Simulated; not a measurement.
**C₃H₄F₄O: a spread of methods and bases**

How do the results and run time of C₃H₄F₄O respond when the settings are drawn wide?

Method: the settings change from run to run; program: unnamed code, Gaussian basis.

### Step 1. The geometry

The structure was relaxed beforehand with PBE0-D4 in a triple-zeta def2 set.

SMILES `OC(C(F)F)C(F)F`, 12 atoms, charge 0, spin multiplicity 1.

Atoms are counted from 1 here; the program's logs count them from 0.

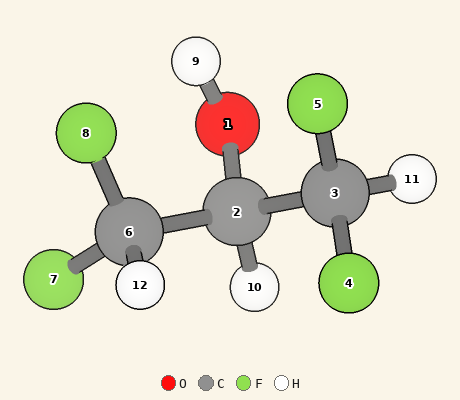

The geometry (oxygen red, carbon grey, fluorine green, hydrogen white); atoms are numbered from 1 in the order of the file.

### Step 2. B97M-V/def2-TZVPD

This run has relativity set to scalar, high accuracy, the search for lower states set to full.

Input file in.yaml:

```yaml
crystal:
  periodic: [false, false, false]
  atoms:
    - {symbol: O, position_ang: [0.385336, 0.615353, -1.522227]}
    - {symbol: C, position_ang: [-0.331289, 0.203630, -0.399996]}
    - {symbol: C, position_ang: [-0.253069, -1.307071, -0.238779]}
    - {symbol: F, position_ang: [-1.046963, -1.702620, 0.788788]}
    - {symbol: F, position_ang: [1.013203, -1.694383, 0.048472]}
    - {symbol: C, position_ang: [0.098697, 0.938947, 0.863625]}
    - {symbol: F, position_ang: [-0.351606, 2.213117, 0.823586]}
    - {symbol: F, position_ang: [1.455212, 0.993323, 0.916069]}
    - {symbol: H, position_ang: [1.324040, 0.588960, -1.304732]}
    - {symbol: H, position_ang: [-1.383109, 0.450379, -0.571123]}
    - {symbol: H, position_ang: [-0.569131, -1.822417, -1.150266]}
    - {symbol: H, position_ang: [-0.264320, 0.467582, 1.780681]}
basis:
  gaussian: {orbitals: def2-TZVPD}
hamiltonian: {xc: {name: B97M-V}, pseudopotentials: {relativity: scalar}}
accuracy: high
scf: {lower_state_search: full}
output: {forces: true}
```

The run is started by

```console
$ dft run in.yaml --threads 4 --pin off --events-out ev --progress --plain --max-ram 11315MiB
```

Output, shortened:

```text
Functional definition: B97M-V
  name "B97M-V"
  cite "Mardirossian & Head-Gordon, J. Chem. Phys. 142, 074111 (2015) doi:10.1063/1.4907719"
  cite "Becke, J. Chem. Phys. 107, 8554 (1997) doi:10.1063/1.475007"
  cite "Vydrov & Van Voorhis, J. Chem. Phys. 133, 244103 (2010) doi:10.1063/1.3521275"
  # Of w^i u^j: cxij and so on, Table III.
[...]
  gx(w, u) = cx00 + cx01*u + cx02*u^2 + (cx10 + cx11*u)*w
  gss(w, u) = css00 + css02*u^2 + css10*w + (css32*w^3 + css42*w^4)*u^2
  gos(w, u) = cos00 + cos01*u + cos03*u^3 + cos10*w + cos32*w^3*u^2
[...]
      + integral(e_c_pw_mod_opposite_spin*gos(b97_w_opposite, b97_u_opposite)) + vv10(b, c)
5695 factors; integrals over basis functions are off by at most 6.0e-9 eV
[...]
mean field -16104.50893826 eV, -591.8297874527 hartree, gradient 8.2e-8 eV, S^2 0.000000; 0 other end points of the search recorded, 0 dependent functions left out
[...]
reference -16104.50894764 eV, -591.8297877974 hartree; 33, 33 occupied and 314, 314 virtual orbitals, 5695 factors
Total energy: -16104.50894764 eV, -591.8297877974 hartree
Relativity: scalar
Atom 0 at     0.385336     0.615353    -1.522227 Å, force     0.072668     0.052043    -0.109749 eV/Å
Atom 1 at    -0.331289     0.203630    -0.399996 Å, force    -0.142697    -0.077792     0.257004 eV/Å
Atom 2 at    -0.253069    -1.307071    -0.238779 Å, force    -0.132537     0.104614    -0.339194 eV/Å
Atom 3 at    -1.046963    -1.702620     0.788788 Å, force     0.012168     0.003796     0.066658 eV/Å
Atom 4 at     1.013203    -1.694383     0.048472 Å, force     0.046083     0.031817     0.056319 eV/Å
Atom 5 at     0.098697     0.938947     0.863625 Å, force    -0.209249    -0.288161     0.086420 eV/Å
Atom 6 at    -0.351606     2.213117     0.823586 Å, force     0.031061     0.047664    -0.028878 eV/Å
Atom 7 at     1.455212     0.993323     0.916069 Å, force     0.044500     0.013793    -0.046896 eV/Å
Atom 8 at     1.324040     0.588960    -1.304732 Å, force    -0.033934    -0.018129     0.035136 eV/Å
Atom 9 at    -1.383109     0.450379    -0.571123 Å, force     0.173161    -0.032540     0.011643 eV/Å
Atom 10 at    -0.569131    -1.822417    -1.150266 Å, force     0.066737     0.078099     0.167396 eV/Å
Atom 11 at    -0.264320     0.467582     1.780681 Å, force     0.072039     0.084796    -0.155859 eV/Å
Dipole moment:    -0.165034    -0.176829    -0.080834 e Å
```

Run time: 1.8 min. Hardware: 4 threads of Arm Neoverse V2, shared host; peak memory 4.4 GiB.

Largest force 0.379 eV/Å, dipole 1.22 D.

### Step 3. BHLYP/pcseg-2

This run has atoms shaken by 0.03 Å, the search for lower states set to off.

Input file in.yaml:

```yaml
crystal:
  periodic: [false, false, false]
  atoms:
    - {symbol: O, position_ang: [0.322128, 0.572704, -1.544226]}
    - {symbol: C, position_ang: [-0.361082, 0.261474, -0.388854]}
    - {symbol: C, position_ang: [-0.224712, -1.282871, -0.221584]}
    - {symbol: F, position_ang: [-1.065683, -1.684048, 0.781270]}
    - {symbol: F, position_ang: [1.046114, -1.670537, 0.022713]}
    - {symbol: C, position_ang: [0.081642, 0.970718, 0.857912]}
    - {symbol: F, position_ang: [-0.389102, 2.255707, 0.800056]}
    - {symbol: F, position_ang: [1.458060, 0.969681, 0.949174]}
    - {symbol: H, position_ang: [1.291674, 0.576613, -1.357221]}
    - {symbol: H, position_ang: [-1.424481, 0.438352, -0.544595]}
    - {symbol: H, position_ang: [-0.583995, -1.859458, -1.088879]}
    - {symbol: H, position_ang: [-0.287109, 0.458884, 1.753027]}
basis:
  gaussian: {orbitals: pcseg-2}
hamiltonian: {xc: {name: BHLYP}}
scf: {lower_state_search: off}
```

Same command.

Output, shortened:

```text
Functional definition: BHLYP
  name "BHLYP"
  cite "Becke, J. Chem. Phys. 98, 1372 (1993) doi:10.1063/1.464304"
  cite "Becke, Phys. Rev. A 38, 3098 (1988) doi:10.1103/PhysRevA.38.3098"
  cite "Lee, Yang & Parr, Phys. Rev. B 37, 785 (1988) doi:10.1103/PhysRevB.37.785"
[...]
1576 factors; their error is unknown
[...]
mean field -16090.05531978 eV, -591.2986267706 hartree, gradient 3.0e-6 eV, S^2 0.000000; 0 other end points of the search recorded, 0 dependent functions left out
reference -16090.05549433 eV, -591.2986331853 hartree; 33, 33 occupied and 263, 263 virtual orbitals, 1576 factors
Total energy: -16090.05549433 eV, -591.2986331853 hartree
Checks for a lower state left out: stability, starts, cluster_reference, orbital_swaps, neighbouring_geometries, increment
```

It took 2.6 s on 4 threads of Arm Neoverse V2, shared host.

### Step 4. wB97M-V/STO-3G

Options: high accuracy.

Input file in.yaml:

```yaml
crystal:
  periodic: [false, false, false]
  atoms:
    - {symbol: O, position_ang: [0.385336, 0.615353, -1.522227]}
    - {symbol: C, position_ang: [-0.331289, 0.203630, -0.399996]}
    - {symbol: C, position_ang: [-0.253069, -1.307071, -0.238779]}
    - {symbol: F, position_ang: [-1.046963, -1.702620, 0.788788]}
    - {symbol: F, position_ang: [1.013203, -1.694383, 0.048472]}
    - {symbol: C, position_ang: [0.098697, 0.938947, 0.863625]}
    - {symbol: F, position_ang: [-0.351606, 2.213117, 0.823586]}
    - {symbol: F, position_ang: [1.455212, 0.993323, 0.916069]}
    - {symbol: H, position_ang: [1.324040, 0.588960, -1.304732]}
    - {symbol: H, position_ang: [-1.383109, 0.450379, -0.571123]}
    - {symbol: H, position_ang: [-0.569131, -1.822417, -1.150266]}
    - {symbol: H, position_ang: [-0.264320, 0.467582, 1.780681]}
basis:
  gaussian: {orbitals: STO-3G}
hamiltonian: {xc: {name: wB97M-V}}
accuracy: high
output: {forces: true}
```

Launched as before.

Output, shortened:

```text
Functional definition: wB97M-V
  name "wB97M-V"
  cite "Mardirossian & Head-Gordon, J. Chem. Phys. 144, 214110 (2016) doi:10.1063/1.4952647"
  cite "Becke, J. Chem. Phys. 107, 8554 (1997) doi:10.1063/1.475007"
  cite "Vydrov & Van Voorhis, J. Chem. Phys. 133, 244103 (2010) doi:10.1063/1.3521275"
  # Of w^i u^j: cxij and so on, Table III.
[...]
  gx(w, u) = 1 - cx + cx01*u + cx10*w
  gss(w, u) = css00 + css04*u^4 + css10*w + css20*w^2 + css43*w^4*u^3
  gos(w, u) = cos00 + cos10*w + (cos20 + cos21*u)*w^2 + (cos60 + cos61*u)*w^6
[...]
      + integral(e_c_pw_mod_opposite_spin*gos(b97_w_opposite, b97_u_opposite)) + vv10(b, c)
1027 factors; integrals over basis functions are off by at most 4.8e-8 eV
282 factors; integrals over basis functions are off by at most 1.2e-9 eV
[...]
Atom 2 at    -0.253069    -1.307071    -0.238779 Å, force    -0.388142    -0.992591    -0.109378 eV/Å
Atom 3 at    -1.046963    -1.702620     0.788788 Å, force    -1.662921    -0.756650     1.974162 eV/Å
Atom 4 at     1.013203    -1.694383     0.048472 Å, force     2.702614    -0.591468     0.473399 eV/Å
Atom 5 at     0.098697     0.938947     0.863625 Å, force    -0.093312    -0.168817     1.027112 eV/Å
Atom 6 at    -0.351606     2.213117     0.823586 Å, force    -1.109077     2.644659    -0.108398 eV/Å
Atom 7 at     1.455212     0.993323     0.916069 Å, force     2.774868    -0.146970    -0.125162 eV/Å
Atom 8 at     1.324040     0.588960    -1.304732 Å, force     2.969099    -0.321815     1.519414 eV/Å
Atom 9 at    -1.383109     0.450379    -0.571123 Å, force    -0.564693     0.195868    -0.211409 eV/Å
Atom 10 at    -0.569131    -1.822417    -1.150266 Å, force    -0.528827    -0.322118    -1.456782 eV/Å
Atom 11 at    -0.264320     0.467582     1.780681 Å, force    -0.738883    -1.051301     1.053978 eV/Å
Dipole moment:    -0.017882    -0.102484     0.037575 e Å
```

It took 26 s on 4 threads of Arm Neoverse V2, shared host.

Largest force 4.457 eV/Å, dipole 0.53 D.

### Step 5. PBE/cc-pVTZ

Set apart from the defaults: high accuracy.

in.yaml, as its differences from that of step 4:

```diff
@@ -16,4 +16,4 @@
 basis:
-  gaussian: {orbitals: STO-3G}
-hamiltonian: {xc: {name: wB97M-V}}
+  gaussian: {orbitals: cc-pVTZ}
+hamiltonian: {xc: {name: PBE}}
 accuracy: high
```

Same command.

Output, shortened:

```text
Functional definition: PBE
  name "PBE"
  cite "Perdew, Burke & Ernzerhof, Phys. Rev. Lett. 77, 3865 (1996) doi:10.1103/PhysRevLett.77.3865"
  parent pbe
[...]
5408 factors; integrals over basis functions are off by at most 1.4e-8 eV
[...]
mean field -16080.28402340 eV, -590.9395382520 hartree, gradient 7.3e-8 eV, S^2 0.000000; 0 other end points of the search recorded, 0 dependent functions left out
[...]
reference -16080.28402659 eV, -590.9395383691 hartree; 33, 33 occupied and 263, 263 virtual orbitals, 5408 factors
Total energy: -16080.28402659 eV, -590.9395383691 hartree
Atom 0 at     0.385336     0.615353    -1.522227 Å, force    -0.182684     0.250732    -0.704615 eV/Å
Atom 1 at    -0.331289     0.203630    -0.399996 Å, force    -0.147716    -0.086144     0.160145 eV/Å
Atom 2 at    -0.253069    -1.307071    -0.238779 Å, force    -0.174424     0.190058    -0.375462 eV/Å
Atom 3 at    -1.046963    -1.702620     0.788788 Å, force    -0.531610    -0.262272     0.609273 eV/Å
Atom 4 at     1.013203    -1.694383     0.048472 Å, force     0.781498    -0.225324     0.120008 eV/Å
Atom 5 at     0.098697     0.938947     0.863625 Å, force    -0.323862    -0.383733     0.069656 eV/Å
Atom 6 at    -0.351606     2.213117     0.823586 Å, force    -0.315055     0.770308    -0.008001 eV/Å
Atom 7 at     1.455212     0.993323     0.916069 Å, force     0.836450    -0.017801     0.035327 eV/Å
Atom 8 at     1.324040     0.588960    -1.304732 Å, force     0.469433    -0.031842     0.155171 eV/Å
Atom 9 at    -1.383109     0.450379    -0.571123 Å, force    -0.231024     0.057039    -0.044993 eV/Å
Atom 10 at    -0.569131    -1.822417    -1.150266 Å, force    -0.083196    -0.123449    -0.256346 eV/Å
Atom 11 at    -0.264320     0.467582     1.780681 Å, force    -0.097811    -0.137575     0.239837 eV/Å
Dipole moment:    -0.137877    -0.159529    -0.076492 e Å
```

Wall time 24 s (4 threads of Arm Neoverse V2, shared host); peak memory 2.6 GiB.

Largest force 0.850 eV/Å, dipole 1.08 D.

### Step 6. PBEsol/aug-cc-pVTZ

This run has unrestricted orbitals, atoms shaken by 0.15 Å.

Input file in.yaml:

```yaml
crystal:
  periodic: [false, false, false]
  atoms:
    - {symbol: O, position_ang: [0.276584, 0.686064, -1.460253]}
    - {symbol: C, position_ang: [-0.356951, 0.049091, -0.411706]}
    - {symbol: C, position_ang: [-0.061023, -1.532087, -0.085532]}
    - {symbol: F, position_ang: [-1.161634, -1.666233, 0.692175]}
    - {symbol: F, position_ang: [1.371209, -1.688840, 0.362416]}
    - {symbol: C, position_ang: [0.048161, 1.059823, 0.791966]}
    - {symbol: F, position_ang: [-0.428014, 2.344243, 1.165260]}
    - {symbol: F, position_ang: [1.430145, 1.162475, 0.965926]}
    - {symbol: H, position_ang: [1.375702, 0.184187, -1.475307]}
    - {symbol: H, position_ang: [-1.356795, 0.472787, -0.675420]}
    - {symbol: H, position_ang: [-0.485559, -2.009670, -1.191831]}
    - {symbol: H, position_ang: [-0.031665, 0.526916, 1.707007]}
basis:
  gaussian: {orbitals: aug-cc-pVTZ}
magnetization: {spin_polarized: true, initial_magnetization: 0}
hamiltonian: {xc: {name: PBEsol}}
output: {forces: true}
```

The command is unchanged.

Output, shortened:

```text
Functional definition: PBEsol
  name "PBEsol"
  cite "Perdew et al., Phys. Rev. Lett. 100, 136406 (2008) doi:10.1103/PhysRevLett.100.136406"
  cite "Perdew, Burke & Ernzerhof, Phys. Rev. Lett. 77, 3865 (1996) doi:10.1103/PhysRevLett.77.3865"
  parent pbesol
[...]
1890 factors; their error is unknown
[...]
mean field -16024.63643181 eV, -588.8945269802 hartree, gradient 3.6e-5 eV, S^2 0.000000; 0 other end points of the search recorded, 0 dependent functions left out
[...]
reference -16024.63649376 eV, -588.8945292568 hartree; 33, 33 occupied and 427, 427 virtual orbitals, 1890 factors
Total energy: -16024.63649376 eV, -588.8945292568 hartree
Atom 0 at     0.276584     0.686064    -1.460253 Å, force     6.255749    -3.270649    -2.367058 eV/Å
Atom 1 at    -0.356951     0.049091    -0.411706 Å, force     1.374635     4.137473     0.866000 eV/Å
Atom 2 at    -0.061023    -1.532087    -0.085532 Å, force    -1.367308     3.688172    -3.972999 eV/Å
Atom 3 at    -1.161634    -1.666233     0.692175 Å, force     1.061939    -1.952295     1.941733 eV/Å
Atom 4 at     1.371209    -1.688840     0.362416 Å, force    -4.311767    -0.252944    -0.814094 eV/Å
Atom 5 at     0.048161     1.059823     0.791966 Å, force     1.139984    -1.394642     3.700220 eV/Å
Atom 6 at    -0.428014     2.344243     1.165260 Å, force    -0.226466    -1.371546    -2.193316 eV/Å
Atom 7 at     1.430145     1.162475     0.965926 Å, force     0.496303     0.516561    -1.954378 eV/Å
Atom 8 at     1.375702     0.184187    -1.475307 Å, force    -4.368284     2.517393    -0.013351 eV/Å
Atom 9 at    -1.356795     0.472787    -0.675420 Å, force    -0.709981    -1.787772     0.708522 eV/Å
Atom 10 at    -0.485559    -2.009670    -1.191831 Å, force     2.373997     0.185545     2.757872 eV/Å
Atom 11 at    -0.031665     0.526916     1.707007 Å, force    -1.718802    -1.015296     1.340847 eV/Å
Dipole moment:    -0.208663    -0.589460    -0.313209 e Å
```

Run time: 13 s. Hardware: 4 threads of Arm Neoverse V2, shared host; peak memory 1.2 GiB.

Largest force 7.445 eV/Å, dipole 3.36 D, ⟨S²⟩ 0.000.

### Step 7. B97/def2-TZVPD

Set apart from the defaults: finite nuclei, the search for lower states set to off.

Input file in.yaml:

```yaml
crystal:
  periodic: [false, false, false]
  atoms:
    - {symbol: O, position_ang: [0.385336, 0.615353, -1.522227]}
    - {symbol: C, position_ang: [-0.331289, 0.203630, -0.399996]}
    - {symbol: C, position_ang: [-0.253069, -1.307071, -0.238779]}
    - {symbol: F, position_ang: [-1.046963, -1.702620, 0.788788]}
    - {symbol: F, position_ang: [1.013203, -1.694383, 0.048472]}
    - {symbol: C, position_ang: [0.098697, 0.938947, 0.863625]}
    - {symbol: F, position_ang: [-0.351606, 2.213117, 0.823586]}
    - {symbol: F, position_ang: [1.455212, 0.993323, 0.916069]}
    - {symbol: H, position_ang: [1.324040, 0.588960, -1.304732]}
    - {symbol: H, position_ang: [-1.383109, 0.450379, -0.571123]}
    - {symbol: H, position_ang: [-0.569131, -1.822417, -1.150266]}
    - {symbol: H, position_ang: [-0.264320, 0.467582, 1.780681]}
basis:
  gaussian: {orbitals: def2-TZVPD, nuclear_model: gaussian}
hamiltonian: {xc: {name: B97}}
scf: {lower_state_search: off}
output: {forces: true}
```

The command is unchanged.

Output, shortened:

```text
Functional definition: B97
  name "B97"
  cite "Becke, J. Chem. Phys. 107, 8554 (1997) doi:10.1063/1.475007"
[...]
      + integral(e_c_pw_opposite_spin*poly(b97_u_opposite, cos0, cos1, cos2))
[...]
1698 factors; their error is unknown
[...]
mean field -16092.17316845 eV, -591.3764562739 hartree, gradient 9.0e-6 eV, S^2 0.000000; 0 other end points of the search recorded, 0 dependent functions left out
[...]
reference -16092.17321055 eV, -591.3764578211 hartree; 33, 33 occupied and 314, 314 virtual orbitals, 1698 factors
Total energy: -16092.17321055 eV, -591.3764578211 hartree
Atom 0 at     0.385336     0.615353    -1.522227 Å, force     0.080925     0.113084    -0.315974 eV/Å
Atom 1 at    -0.331289     0.203630    -0.399996 Å, force    -0.259161     0.051197    -0.049074 eV/Å
Atom 2 at    -0.253069    -1.307071    -0.238779 Å, force    -0.100833    -0.120195    -0.265039 eV/Å
Atom 3 at    -1.046963    -1.702620     0.788788 Å, force    -0.254606    -0.157759     0.285335 eV/Å
Atom 4 at     1.013203    -1.694383     0.048472 Å, force     0.360636    -0.163961     0.061701 eV/Å
Atom 5 at     0.098697     0.938947     0.863625 Å, force    -0.115844    -0.124327     0.234116 eV/Å
Atom 6 at    -0.351606     2.213117     0.823586 Å, force    -0.149359     0.384294     0.022674 eV/Å
Atom 7 at     1.455212     0.993323     0.916069 Å, force     0.396131     0.028572     0.073540 eV/Å
Atom 8 at     1.324040     0.588960    -1.304732 Å, force     0.112897     0.014390    -0.036092 eV/Å
Atom 9 at    -1.383109     0.450379    -0.571123 Å, force    -0.044316     0.010389    -0.020860 eV/Å
Atom 10 at    -0.569131    -1.822417    -1.150266 Å, force    -0.015319    -0.033749    -0.035419 eV/Å
Atom 11 at    -0.264320     0.467582     1.780681 Å, force    -0.011150    -0.001934     0.045092 eV/Å
Dipole moment:    -0.179065    -0.186778    -0.080829 e Å
Checks for a lower state left out: stability, starts, cluster_reference, orbital_swaps, neighbouring_geometries, increment
```

Run time: 12 s. Hardware: 4 threads of Arm Neoverse V2, shared host; peak memory 1.5 GiB.

Largest force 0.414 eV/Å, dipole 1.30 D.

### Step 8. B2GP-PLYP/cc-pVTZ-DK

in.yaml, as its differences from that of step 7:

```diff
@@ -16,5 +16,4 @@
 basis:
-  gaussian: {orbitals: def2-TZVPD, nuclear_model: gaussian}
-hamiltonian: {xc: {name: B97}}
-scf: {lower_state_search: off}
+  gaussian: {orbitals: cc-pVTZ-DK}
+hamiltonian: {xc: {name: B2GP-PLYP}}
 output: {forces: true}
```

Same command.

Output, shortened:

```text
Functional definition: B2GP-PLYP
  name "B2GP-PLYP"
  cite "Karton, Tarnopolsky, Lamère, Schatz & Martin, J. Phys. Chem. A 112, 12868 (2008) doi:10.1021/jp801805p"
  cite "Becke, Phys. Rev. A 38, 3098 (1988) doi:10.1103/PhysRevA.38.3098"
  cite "Lee, Yang & Parr, Phys. Rev. B 37, 785 (1988) doi:10.1103/PhysRevB.37.785"
[...]
1798 factors; integrals over basis functions are off by at most 9.4e-4 eV
[...]
mean field -16077.29876096 eV, -590.8298318808 hartree, gradient 4.1e-6 eV, S^2 0.000000; 0 other end points of the search recorded, 0 dependent functions left out
8 core orbitals not correlated: weight in the atoms' cores, before any rotation towards them, 1.000 or more for the frozen orbitals, at most 0.000 for the correlated occupied ones
reference -16077.29885793 eV, -590.8298354445 hartree; 25, 25 occupied and 263, 263 virtual orbitals, 1798 factors
[...]
Atom 2 at    -0.253069    -1.307071    -0.238779 Å, force    -0.088907    -0.036232    -0.328426 eV/Å
Atom 3 at    -1.046963    -1.702620     0.788788 Å, force    -0.050329    -0.004681     0.073795 eV/Å
Atom 4 at     1.013203    -1.694383     0.048472 Å, force     0.081391     0.007016     0.025079 eV/Å
Atom 5 at     0.098697     0.938947     0.863625 Å, force    -0.144757    -0.223093     0.203689 eV/Å
Atom 6 at    -0.351606     2.213117     0.823586 Å, force    -0.029613     0.072202    -0.020126 eV/Å
Atom 7 at     1.455212     0.993323     0.916069 Å, force     0.083638    -0.014367    -0.020296 eV/Å
Atom 8 at     1.324040     0.588960    -1.304732 Å, force    -0.117722    -0.004083    -0.007842 eV/Å
Atom 9 at    -1.383109     0.450379    -0.571123 Å, force     0.195780    -0.041472     0.023143 eV/Å
Atom 10 at    -0.569131    -1.822417    -1.150266 Å, force     0.071874     0.116946     0.208966 eV/Å
Atom 11 at    -0.264320     0.467582     1.780681 Å, force     0.082454     0.106639    -0.205086 eV/Å
Dipole moment:    -0.172472    -0.182902    -0.086834 e Å
```

Run time: 24 s. Hardware: 4 threads of Arm Neoverse V2, shared host; peak memory 1.1 GiB.

Largest force 0.364 eV/Å, dipole 1.28 D.

(Part 1 of 2 ends here.)
